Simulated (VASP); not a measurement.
# A vacancy on the Ni site in a supercell of NiGe, part 4 of 4

How easily does a vacancy on the Ni site form in NiGe? The host is relaxed first, then a supercell is run with and without the defect. The start is a cell from a database of measured crystal structures.

VASP 6.6.1, plane waves and PAW; the level of theory is named at each step.

So far. Step 5 (Reference Ge): The run ended after 3 ionic steps, 0.001 eV below its first step, once forces and stress met EDIFFG = -0.02. Step 5 (Reference Ge): Energy at zero smearing: -27.71492 eV.

### 6. The defect cell

This step: r2SCAN, spin-polarised from a ferromagnetic start; plane waves and PAW (Ge, Ni) (VASP 6.6.1).

System of this step: Ni15Ge16. The cell holds 31 atoms: 16 Ge and 15 Ni. Cell: a = 8.623 Å, b = 8.623 Å, c = 8.623 Å, α = 102.7°, β = 133.9°, γ = 95.0°. It derives from NiGe. Nearest the centre at fractional (0.529, 0.403, 0.623): Ge13 at 2.32 Å, Ge5 at 2.38 Å, Ge7 at 2.38 Å, Ge9 at 2.44 Å, Ge11 at 2.44 Å, Ge2 at 2.50 Å, Ni28 at 2.78 Å, Ni31 at 2.78 Å.

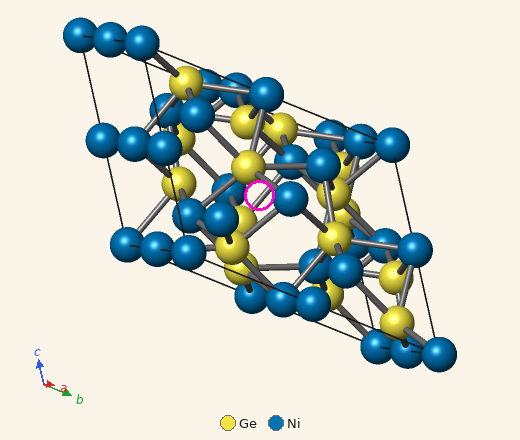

The cell of this step (germanium yellow, nickel blue). A ring marks the centre wherever it is empty. Bonds to atoms that aren't drawn are left out. Some periodic images of atoms are drawn too.

The host is treated as a metal, since its gap is under 0.3 eV or closed. The run keeps 2 symmetry operations, which cuts the number of k-points but bars distortions that break them. The atoms relax at the host's fixed cell.

INCAR reads:

```
SYSTEM = Ni15Ge16
PREC = Normal
ENCUT = 300
EDIFF = 1E-05
NELM = 120
ISMEAR = 1
SIGMA = 0.2
LREAL = Auto
ALGO = Normal
METAGGA = R2SCAN
LASPH = .TRUE.
NBANDS = 128
ISPIN = 2
MAGMOM = 0 0 0 0 0 0 0 0 0 0 0 0 0 0 0 0 1 1 1 1 1 1 1 1 1 1 1 1 1 1 1
LMAXMIX = 4
LORBIT = 11
LWAVE = .FALSE.
LCHARG = .TRUE.
KPAR = 4
IBRION = 2
NSW = 50
ISIF = 2
EDIFFG = -0.03
POTIM = 0.4
MAXMIX = 40
ISYM = 2
```

POSCAR reads:

```
Ni15Ge16
1.0
   -5.3873142646      3.3790111528      5.8243788237
    5.3873142646     -3.3790111528      5.8243788237
    5.3873142646      3.3790111528     -5.8243788237
Ge Ni
16 15
Direct
    0.8332732700      0.6130089100      0.5297356400
    0.3332732700      0.1130089100      0.5297356400
    0.3332732700      0.6130089100      0.0297356400
    0.8332732700      0.1130089100      0.0297356400
    0.1667267300      0.3869910900      0.4702643600
    0.6667267300      0.8869910900      0.4702643600
    0.6667267300      0.3869910900      0.9702643600
    0.1667267300      0.8869910900      0.9702643600
    0.3332732700      0.3035376300      0.2202643600
    0.8332732700      0.8035376300      0.2202643600
    0.8332732700      0.3035376300      0.7202643600
    0.3332732700      0.8035376300      0.7202643600
    0.6667267300      0.6964623700      0.7797356400
    0.1667267300      0.1964623700      0.7797356400
    0.1667267300      0.6964623700      0.2797356400
    0.6667267300      0.1964623700      0.2797356400
    0.0294335700      0.9026463600      0.6232127800
    0.0294335700      0.4026463600      0.1232127800
    0.5294335700      0.9026463600      0.1232127800
    0.4705664300      0.5973536400      0.3767872200
    0.9705664300      0.0973536400      0.3767872200
    0.9705664300      0.5973536400      0.8767872200
    0.4705664300      0.0973536400      0.8767872200
    0.5294335700      0.4062207900      0.1267872200
    0.0294335700      0.9062207900      0.1267872200
    0.0294335700      0.4062207900      0.6267872200
    0.5294335700      0.9062207900      0.6267872200
    0.4705664300      0.5937792100      0.8732127800
    0.9705664300      0.0937792100      0.8732127800
    0.9705664300      0.5937792100      0.3732127800
    0.4705664300      0.0937792100      0.3732127800
```

KPOINTS reads:

```
Automatic mesh
0
Gamma
4 4 4
0 0 0
```

Potentials, in the order of the species: Ge and Ni (PBE family, release 64).

The run is started by

```console
$ mpirun -np 4 vasp_std
```

Output:

```text
[banner, memory and clock lines left out]
running    4 mpi-ranks, on    1 nodes
 distrk:  each k-point on    1 cores,    4 groups
 distr:  one band on    1 cores,    1 groups

 POSCAR found type information on POSCAR GeNi
 POSCAR found :  2 types and      31 ions
 [... a notice as in an earlier step ...]

 LDA part: xc-table for (None), standard interpolation
 POSCAR, INCAR and KPOINTS ok, starting setup
 FFT: planning ... GRIDC
 FFT: planning ... GRID_SOFT
 FFT: planning ... GRID
 WAVECAR not read
 entering main loop
       N       E                     dE             d eps       ncg     rms          rms(c)
DAV:   1     0.107370926947E+04    0.10737E+04   -0.64992E+04 12288   0.128E+03
DAV:   2    -0.286625214176E+03   -0.13603E+04   -0.13127E+04 12288   0.349E+02
DAV:   3    -0.437771263766E+03   -0.15115E+03   -0.14093E+03 13096   0.134E+02
DAV:   4    -0.446538920187E+03   -0.87677E+01   -0.85169E+01 14552   0.300E+01
DAV:   5    -0.446858686227E+03   -0.31977E+00   -0.31874E+00 15040   0.540E+00    0.456E+01
DAV:   6    -0.457376297481E+03   -0.10518E+02   -0.54891E+02 14760   0.163E+02    0.657E+01
DAV:   7    -0.406370379050E+03    0.51006E+02   -0.13117E+02 14152   0.954E+01    0.144E+01
DAV:   8    -0.408379501986E+03   -0.20091E+01   -0.45290E+01 17288   0.311E+01    0.998E+00
DAV:   9    -0.408945340518E+03   -0.56584E+00   -0.61457E+00 18096   0.305E+01    0.108E+01
DAV:  10    -0.408064849678E+03    0.88049E+00   -0.28790E+00 16568   0.232E+01    0.282E+00
DAV:  11    -0.408149994163E+03   -0.85144E-01   -0.75730E-01 16752   0.721E+00    0.209E+00
DAV:  12    -0.408152103559E+03   -0.21094E-02   -0.23179E-01 14304   0.618E+00    0.101E+00
DAV:  13    -0.408154774970E+03   -0.26714E-02   -0.49873E-02 16552   0.213E+00    0.445E-01
DAV:  14    -0.408159390399E+03   -0.46154E-02   -0.24439E-02 17432   0.211E+00    0.633E-01
DAV:  15    -0.408156517857E+03    0.28725E-02   -0.13427E-02 15568   0.182E+00    0.126E-01
DAV:  16    -0.408157057826E+03   -0.53997E-03   -0.22372E-03 14088   0.290E-01    0.759E-02
DAV:  17    -0.408157130572E+03   -0.72745E-04   -0.44094E-04 15128   0.303E-01    0.791E-02
DAV:  18    -0.408157083976E+03    0.46596E-04   -0.18030E-04 14728   0.212E-01    0.182E-02
DAV:  19    -0.408157080339E+03    0.36370E-05   -0.56542E-05 11704   0.505E-02
   1 F= -.40815708E+03 E0= -.40815762E+03  d E =-.408157E+03  mag=     0.0053
 curvature:   0.00 expect dE= 0.000E+00 dE for cont linesearch  0.000E+00
 trial: gam= 0.00000 g(F)=  0.785E-01 g(S)=  0.000E+00 ort = 0.000E+00 (trialstep = 0.100E+01)
 search vector abs. value=  0.785E-01
 bond charge predicted
       N       E                     dE             d eps       ncg     rms          rms(c)
DAV:   1    -0.408211000012E+03   -0.53916E-01   -0.25575E+00 12288   0.438E+00    0.307E-01
DAV:   2    -0.408223914864E+03   -0.12915E-01   -0.89629E-02 13888   0.121E+00    0.222E-01
DAV:   3    -0.408224323542E+03   -0.40868E-03   -0.52557E-03 15480   0.917E-01    0.254E-01
DAV:   4    -0.408223851137E+03    0.47240E-03   -0.15484E-03 15128   0.681E-01    0.995E-02
DAV:   5    -0.408223884688E+03   -0.33551E-04   -0.54122E-04 15816   0.113E-01    0.454E-02
DAV:   6    -0.408223883175E+03    0.15128E-05   -0.12651E-04 15296   0.160E-01    0.364E-02
DAV:   7    -0.408223871607E+03    0.11569E-04   -0.43495E-05 11320   0.110E-01    0.116E-02
DAV:   8    -0.408223869363E+03    0.22437E-05   -0.11112E-05  7200   0.283E-02
   2 F= -.40822387E+03 E0= -.40822416E+03  d E =-.667890E-01  mag=     0.0002
[... from here on, the cycles between the ionic steps are left out ...]
   3 F= -.40828845E+03 E0= -.40828793E+03  d E =-.131370E+00  mag=     0.0009
   4 F= -.40830837E+03 E0= -.40830754E+03  d E =-.199222E-01  mag=     0.0005
   5 F= -.40831846E+03 E0= -.40831714E+03  d E =-.300075E-01  mag=     0.0000
   6 F= -.40833052E+03 E0= -.40832902E+03  d E =-.120606E-01  mag=     0.0002
   7 F= -.40833292E+03 E0= -.40833128E+03  d E =-.144603E-01  mag=     0.0001
   8 F= -.40833774E+03 E0= -.40833603E+03  d E =-.481895E-02  mag=    -0.0004
   9 F= -.40834006E+03 E0= -.40833823E+03  d E =-.714574E-02  mag=    -0.0001
  10 F= -.40834222E+03 E0= -.40834018E+03  d E =-.215891E-02  mag=    -0.0000
  11 F= -.40834222E+03 E0= -.40834018E+03  d E =-.215873E-02  mag=     0.0001
 curvature:  -2.62 expect dE=-0.136E-02 dE for cont linesearch -0.598E-06
 trial: gam= 0.18678 g(F)=  0.520E-03 g(S)=  0.000E+00 ort = 0.261E-04 (trialstep = 0.273E+01)
 search vector abs. value=  0.634E-03
 bond charge predicted
       N       E                     dE             d eps       ncg     rms          rms(c)
DAV:   1    -0.408342170121E+03    0.52019E-04   -0.38168E-01 12288   0.169E+00    0.838E-02
DAV:   2    -0.408343100508E+03   -0.93039E-03   -0.51033E-03 13888   0.303E-01    0.432E-02
DAV:   3    -0.408343106384E+03   -0.58751E-05   -0.21086E-04 16936   0.869E-02    0.294E-02
DAV:   4    -0.408343104553E+03    0.18303E-05   -0.32595E-05  9608   0.822E-02
  12 F= -.40834310E+03 E0= -.40834108E+03  d E =-.882286E-03  mag=    -0.0002
 trial-energy change:   -0.000882  1 .order   -0.000944   -0.001432   -0.000455
 step:   4.0025(harm=  4.0025)  dis= 0.00562  next Energy=  -408.343272 (dE=-0.105E-02)
 reached required accuracy - stopping structural energy minimisation
```

Run time: 48 min. Hardware: 4 MPI ranks of Intel Xeon 6975P-C (Granite Rapids), shared host; peak memory 3.5 GiB; 2.6 h of CPU time.

OUTCAR, selected parts (step 6):

```text
   k-points           NKPTS =     24   k-points in BZ     NKDIM =     24   number of bands    NBANDS=    128

   NELECT =     214.0000    total number of electrons

 E-fermi :   7.5167

 spin component 1
 k-point     1 :       0.0000    0.0000    0.0000
  band No.  band energies     occupation
    ...
    102       6.4223      1.00000
    103       6.5278      1.00000
    104       6.5911      1.00000
    105       7.1357      1.01073
    106       7.4914      0.60636
    107       7.5551      0.34093
    108       7.8046     -0.03024
    109       7.8548     -0.01897
    110       7.9514     -0.00439
    111       7.9573     -0.00394
    ...

 k-point     2 :       0.2500    0.0000    0.0000
  band No.  band energies     occupation
    ...
    102       6.4554      1.00000
    103       6.4754      1.00000
    104       6.5682      1.00000
    105       6.6283      1.00000
    106       7.2853      1.03469
    107       7.6277      0.10129
    108       7.8844     -0.01301
    109       8.1374     -0.00005
    110       8.2814     -0.00000
    111       8.3741     -0.00000
    ...

  Total       -4.4233637     -0.8811084     -1.8934309      0.0000000      0.0000000     -0.2587243
  in kB      -16.7105864     -3.3286517     -7.1530045      0.0000000      0.0000000     -0.9774088
  external PRESSURE =      -9.0640809 kB  Pullay stress =       0.0000000 kB

 POSITION                                       TOTAL-FORCE (eV/Angst)
 -----------------------------------------------------------------------------------
      1.68087      2.53426      5.32794         0.005455     -0.000000     -0.000083
      1.63330      2.53426     -0.42167        -0.004649      0.000000     -0.015660
      1.65126     -0.84475      5.37383        -0.008847     -0.000000      0.007947
     -3.71867      2.53426      5.28189         0.007688     -0.000000      0.000821
      3.72079      0.90320      0.50627        -0.002363      0.007816     -0.003236
      3.72173      0.84406      6.31648        -0.001202     -0.007192      0.000424
      3.72079      4.16532      0.50627        -0.002363     -0.007816     -0.003236
      9.10904      0.84545      0.49210        -0.001202      0.007192      0.000424
      1.09257      0.86572      2.39061         0.012742      0.010817     -0.001515
      1.02956      0.85092      8.26946         0.001118     -0.007457      0.002271
      1.09257      4.20280      2.39061         0.012742     -0.010817     -0.001515
      6.41688      0.83859      2.44508         0.001118      0.007457      0.002271
      4.20800      2.53426      3.29226        -0.018465     -0.000000     -0.017546
      4.42266      2.53426     -2.46965         0.006950     -0.000000      0.000769
      4.36631     -0.84475      3.38602         0.009821      0.000000      0.007648
     -1.05939      2.53426      3.44631        -0.000474     -0.000000     -0.005591
      8.05149     -0.84475      1.79979        -0.011168     -0.000000      0.012679
      2.68899     -0.84475      1.75329        -0.005493     -0.000000      0.015817
      2.67696     -0.84475      7.63836        -0.008151      0.000000      0.004480
      2.71540      0.80009      4.05167         0.002959     -0.001891     -0.002125
     -2.66112      4.29221      4.03495         0.008778     -0.003261     -0.003028
      2.71540      4.26843      4.05167         0.002959      0.001891     -0.002125
      2.72619      4.15531     -1.78943         0.008778      0.003261     -0.003028
      0.03311      0.85813      4.71526        -0.004108      0.003668      0.010669
[...]
-----------------------------------------------------------------------------------
    total drift:                               -0.021795      0.000095     -0.071740

  FREE ENERGIE OF THE ION-ELECTRON SYSTEM (eV)
  ---------------------------------------------------
  free  energy   TOTEN  =      -408.3431045533 eV

  energy  without entropy=     -408.3370222519  energy(sigma->0) =     -408.34107712

 magnetization (x)
# of ion       s       p       d       tot
------------------------------------------
    1        0.000  -0.000  -0.000  -0.000
    2        0.000  -0.000  -0.000  -0.000
    3        0.000  -0.000  -0.000  -0.000
    4        0.000  -0.000  -0.000  -0.000
    5       -0.000  -0.000  -0.000  -0.000
    6        0.000  -0.000  -0.000  -0.000
    7       -0.000  -0.000  -0.000  -0.000
    8        0.000  -0.000  -0.000  -0.000
    9       -0.000  -0.000  -0.000  -0.000
   10        0.000  -0.000  -0.000  -0.000
   11       -0.000  -0.000  -0.000  -0.000
   12        0.000  -0.000  -0.000  -0.000
   13        0.000  -0.000  -0.000  -0.000
   14        0.000  -0.000  -0.000  -0.000
   15        0.000  -0.000  -0.000  -0.000
   16       -0.000  -0.000  -0.000  -0.000
   17       -0.000  -0.000   0.000   0.000
   18       -0.000  -0.000  -0.000  -0.000
   19       -0.000  -0.000  -0.000  -0.000
   20        0.000  -0.000   0.000   0.000
   21       -0.000  -0.000  -0.000  -0.000
   22        0.000  -0.000   0.000   0.000
   23       -0.000  -0.000  -0.000  -0.000
[...]
--------------------------------------------------
tot         -0.000  -0.000   0.000  -0.000

[... 5 parts as in an earlier step ...]

[... 17 further parts left out ...]
```

The run keeps the 2 symmetry operations of its start, so it cannot find a distortion of lower symmetry.

Relaxation path:

| step | energy less that of the first step (eV) | largest force (eV/Å) |
| --- | --- | --- |
| 1 | 0.0000 | 0.8383 |
| 2 | -0.0668 | 0.6186 |
| 3 | -0.1314 | 0.2235 |
| 4 | -0.1513 | 0.1205 |
| 5 | -0.1614 | 0.1975 |
| 6 | -0.1734 | 0.1189 |
| 7 | -0.1758 | 0.0935 |
| 8 | -0.1807 | 0.0786 |
| 9 | -0.1830 | 0.0813 |
| 10 | -0.1851 | 0.0389 |
| 11 | -0.1851 | 0.0390 |
| 12 | -0.1860 | 0.0255 |

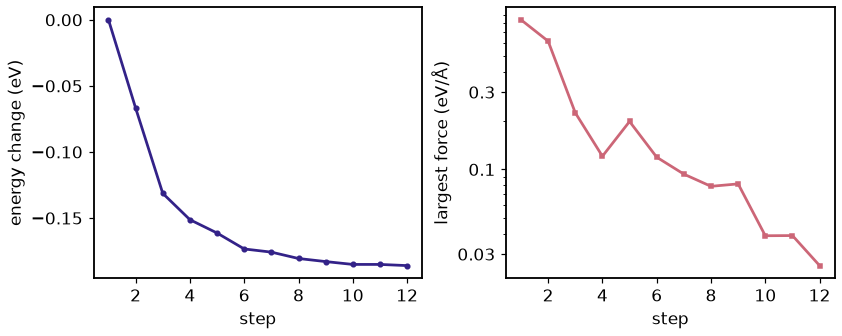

Energy and largest force along the relaxation.

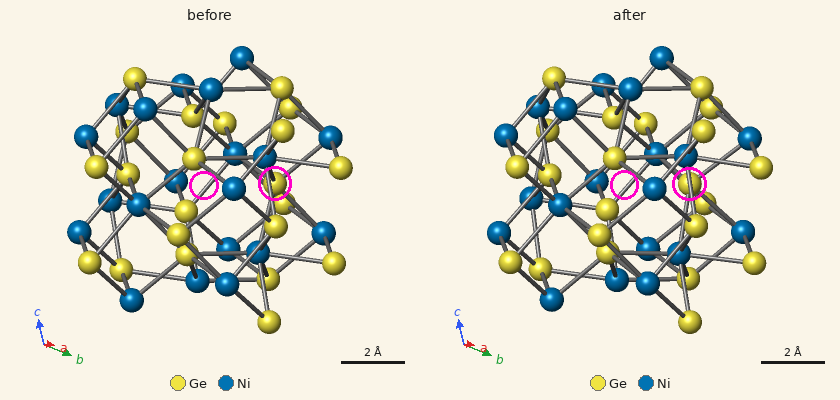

Before and after: the atoms that start within 5 Å of the centre. Ge13, which moves most, is ringed if it is among them. A ring with no atom in it marks the empty centre.

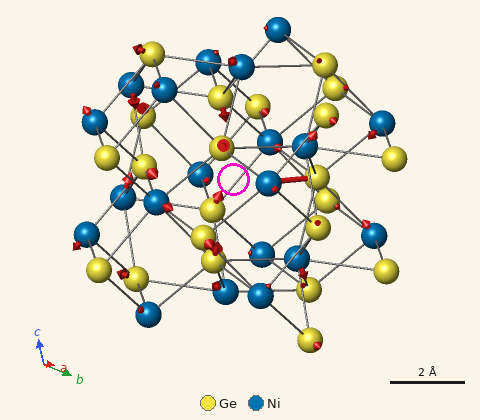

Displacements in the relaxation near the centre, exaggerated; the longest in the cell stands for 0.19 Å. A ring marks the centre wherever it is empty.

The atoms that moved most (Å):

| atom | dx | dy | dz | length |
| --- | --- | --- | --- | --- |
| Ge13 | -0.153 | 0.000 | -0.106 | 0.186 |
| Ge11 | 0.066 | -0.021 | -0.036 | 0.078 |
| Ge9 | 0.066 | 0.021 | -0.036 | 0.078 |
| Ge14 | 0.062 | 0.000 | -0.044 | 0.076 |
| Ge2 | -0.034 | 0.000 | 0.064 | 0.073 |
| Ni23 | 0.013 | -0.068 | 0.010 | 0.070 |
| Ni21 | 0.013 | 0.068 | 0.010 | 0.070 |
| Ge5 | 0.001 | 0.058 | 0.020 | 0.062 |

Final coordinates:

```xyz
31
Lattice="-5.3873 3.3790 5.8244 5.3873 -3.3790 5.8244 5.3873 3.3790 -5.8244" Properties=species:S:1:pos:R:3 pbc="T T T"
Ge    1.6809    2.5343    5.3279
Ge    1.6333    2.5343   -0.4217
Ge    1.6513   -0.8448    5.3738
Ge   -3.7187    2.5343    5.2819
Ge    3.7208    0.9032    0.5063
Ge    3.7217    0.8441    6.3165
Ge    3.7208    4.1653    0.5063
Ge    9.1090    0.8454    0.4921
Ge    1.0926    0.8657    2.3906
Ge    1.0296    0.8509    8.2695
Ge    1.0926    4.2028    2.3906
Ge    6.4169    0.8386    2.4451
Ge    4.2080    2.5343    3.2923
Ge    4.4227    2.5343   -2.4697
Ge    4.3663   -0.8448    3.3860
Ge   -1.0594    2.5343    3.4463
Ni    8.0515   -0.8448    1.7998
Ni    2.6890   -0.8448    1.7533
Ni    2.6770   -0.8448    7.6384
Ni    2.7154    0.8001    4.0517
Ni   -2.6611    4.2922    4.0349
Ni    2.7154    4.2684    4.0517
Ni    2.7262    4.1553   -1.7894
Ni    0.0331    0.8581    4.7153
Ni    5.3895   -2.5703    4.6913
Ni    5.4204    0.8314   -1.1091
Ni    5.3895    0.8808    4.6913
Ni    5.3533    2.5343    1.1503
Ni   -0.0117    5.9133    1.0905
Ni   -0.0257    2.5343    6.9231
Ni   -0.0273    2.5343    1.1642
```

Numbers from this step:

| Item | Value |
| --- | --- |
| electronic cycles | 75 |
| electrons | 214 |
| free energy (TOTEN) | -408.3431 eV |
| energy at zero smearing | -408.3411 eV |
| Fermi energy | 7.517 eV |
| metallic | yes |

The spin moment in the PAW sphere vanishes on all atoms.

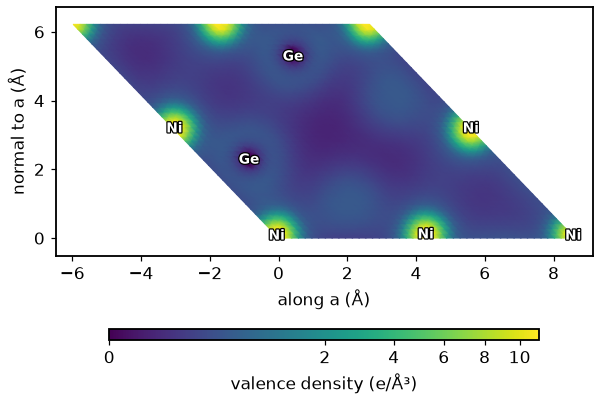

Valence density in the ac plane at fractional y = 0.403, through the centre, with atoms of Ge and Ni within 0.45 Å of it. It is the smooth field of the valence electrons, not physical close to the nuclei. The colour scale is stretched toward low values.

The run ended after 12 ionic steps, 0.186 eV below its first step, once the forces on the free atoms met EDIFFG = -0.03.

The 6 first neighbours (Ge) lie 2.41 Å from the site on average (2.32 to 2.50) in the perfect crystal and 2.33 Å on average after the relaxation (-3.2 %, spread from 2.14 to 2.45 Å).

### 7. Putting the energies together

This step: point defect, r2SCAN; plane waves and PAW (VASP 6.6.1).

No new run; the numbers come from the runs before.

This step gave:

```
formation energy of the neutral defect : 1.302 eV
host formation enthalpy                : -0.2743 eV/atom
```

Formation energy:

| formation energy (eV) | largest move (Å) |
| --- | --- |
| 1.302 | 0.186 |

E_f is E(defect cell) less E(perfect cell), corrected for the atoms exchanged with their references.

References, in eV an atom: Ni -11.943 (crystal Fm-3m) and Ge -13.857 (crystal Fd-3m). They were run at the supercell's cutoff and functional, without U, and count both elements from their own phases.

### 8. Results

* formation energy at charge 0: 1.302 eV
* host formation enthalpy: -0.274 eV/atom

What this shows: A vacancy on the Ni site costs 1.30 eV, with every exchanged atom at the energy of its element. The 6 first neighbours (Ge) lie 2.41 Å from the site on average (2.32 to 2.50) in the perfect crystal and 2.33 Å on average after the relaxation (-3.2 %, spread from 2.14 to 2.45 Å). With metallic smearing the value can move by tenths of an eV with the k mesh. The supercell of 32 atoms is small, so interactions between images remain.

[Lines on the potential files, build, host, timing and source positions are cut from VASP's logs without a mark.]

[Logs are printed without paths, hosts, clocks, repeated set-up lines and the standing remarks that a program may print on its own settings, such as how far it seeks lower states.]

[Hosts, paths, dates, database ids (printed as entryN), source tags and the programs' standing remarks are cut or masked in the printed files.]

[Runs that stopped without an error message from VASP are left out.]

[In band tables of VASP the shares of atoms and orbitals are scaled to a sum of 1 inside the atoms' spheres.]
